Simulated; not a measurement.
## Single-point calculation of C₁₂H (part 1 of 3)

The run: single-point calculation of C₁₂H (slab, 13 atoms in the cell). Method and program: DFT, PBEsol, plane waves, PAW, PAW set soft_1, spin-polarised.

The structure derives from an entry of the Crystallography Open Database. Figures and captions count atoms from 1; the log counts them from 0 in places.

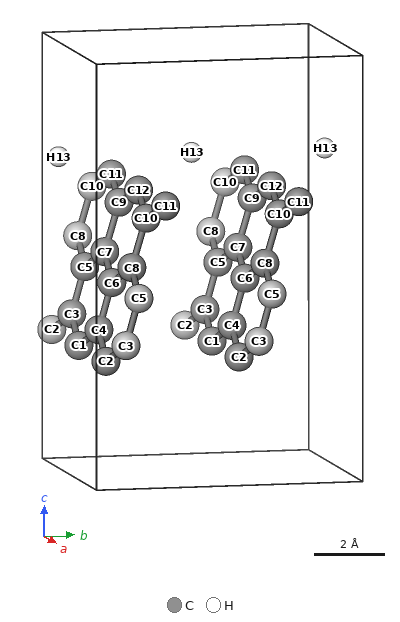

*The structure as given in the input (ball-and-stick view of the 1 × 2 repeat of the cell, with the vacuum cut short, seen slightly off an axis; neighbours outside the cell are drawn fainter; atoms are numbered from 1 in the order of the input). An atom can appear more than once, as a periodic image.*

## The input
```yaml
crystal:
  lattice:
    - [4.9173188109, 0.0, 0.0]
    - [0.6146780514, 3.8391258797, 0.0]
    - [0.0, 0.0, 20.2108743161]
  atoms:
    - { symbol: C, position: [0.3590054871, 0.1281660241, 0.1979132588] }
    - { symbol: C, position: [0.8590054871, 0.1281660241, 0.1979132588] }
    - { symbol: C, position: [0.1025532572, 0.1794433159, 0.2316595767] }
    - { symbol: C, position: [0.6025532572, 0.1794433159, 0.2316595767] }
    - { symbol: C, position: [0.0897848593, 0.2819706941, 0.2991343083] }
    - { symbol: C, position: [0.5897848593, 0.2819706941, 0.2991343083] }
    - { symbol: C, position: [0.3334002075, 0.3331078549, 0.3318096857] }
    - { symbol: C, position: [0.8334002075, 0.3331078549, 0.3318096857] }
    - { symbol: C, position: [0.3193211503, 0.4460785665, 0.4022878746] }
    - { symbol: C, position: [0.8193211503, 0.4460785665, 0.4022878746] }
    - { symbol: C, position: [0.0634071465, 0.4935789343, 0.4309993808] }
    - { symbol: C, position: [0.5634071465, 0.4935789343, 0.4309993808] }
    - { symbol: H, position: [0.3134071465, 0.9935789343, 0.4711567756], spin: 1.0 }
basis:
  ecutwfc: "200 eV"
  ecutrho_ratio: 4
kpoints:
  mp_grid: { grid: [6, 7, 1] }
hamiltonian:
  xc: pbesol
  pseudopotentials: { kind: paw, paw: { folder: soft_1 } }
scf:
  occupations: { method: gaussian, width: 0.05 }
  mixing: { preconditioner: resta }
output:
  forces: true
  eigenvalues: true
magnetization:
  spin_polarized: true
efield:
  axis: 3
  dipole_correction: true
  ramp_width: 0.04
```

Hardware: 2 threads of Intel Xeon (Granite Rapids), 32 GiB of memory available, shared host.

Launch command:
```bash
dft run input.yaml --threads 2 --pin off --max-ram 6144MiB --backend cpu --events-out ev --progress --plain --runs-dir out
```

## The program's output
```
Warning: basis.ecutwfc = 200 eV is below the records' recommended 420 eV, and the density's cutoff is lower with it unless basis.ecutrho_ratio is high enough to keep the records' density cutoff: compare with a run at a higher cutoff
Warning: basis.ecutrho_ratio = 4 (ecutrho = 800 eV) is below the records' recommended 1680 eV
Warning: [file] the record states the generating functional pbe (its physics header spells it `PBE`), which answers neither for hamiltonian.xc's functional nor for the pbesol family's — results may be inconsistent (PPs are generated against a specific XC)
Warning: [file] the record states the generating functional pbe (its physics header spells it `PBE`), which answers neither for hamiltonian.xc's functional nor for the pbesol family's — results may be inconsistent (PPs are generated against a specific XC)
Engine: dft, x86_64-unknown-linux-gnu
Pseudopotentials: kind: paw
Pseudopotential: C, paw, valence charge 4, recommended cutoff 420 eV (normal), [file]
Pseudopotential: H, paw, valence charge 1, recommended cutoff 420 eV (normal), [file]
Functional definition: PBEsol
  exchange = pbesol_x
  correlation = pbesol_c
Crystal: 13 atoms, lattice volume = 381.545 Å³
Basis set: ecut = 200 eV, 2473 PW (Γ), exchange–correlation on 48×36×192 points (8 copies of the dense FFT grid, shifted against one another)
Bands: 38, of which v1, the nominal top of the filled ones, is band 25 counted from 1 (24 counted from 0)
Symmetry: 1 space group operations
k-points: 22 of 42 (time reversal used)
Non-local potential: C, projectors of the file, l = 0: 2, l = 1: 2, l = 2: 1
Non-local potential: H, projectors of the file, l = 0: 2, l = 1: 1
PAW form: soft (Blöchl's): semilocal exchange-correlation on the pseudo side does not see the compensation charge
PAW frozen core: C, regenerated for the run's functional, and the local potential with it (the file was generated under x = pbe(κ = 0.804, μ = 0.2195149727645171), c = pbe(β = 0.06672455060314922))
PAW one-centre angular grid: C, 110 points (default); XC on 64 Gauss nodes
PAW one-centre angular grid: H, 110 points (default); XC on 64 Gauss nodes
Starting moments: Σ|m| = 1 μB on 1 of 13 sites
Initial wavefunctions: pseudopotential atomic-orbital guess
Functional: x = pbesol(κ = 0.804, μ = 0.12345679012345678), c = pbesol(β = 0.046)
```

The run behind this (13 atoms in its input) took 42 s (wall time) on 2 threads of Intel Xeon 6975P-C (Granite Rapids). The machine was shared with other jobs. The program was a development build.
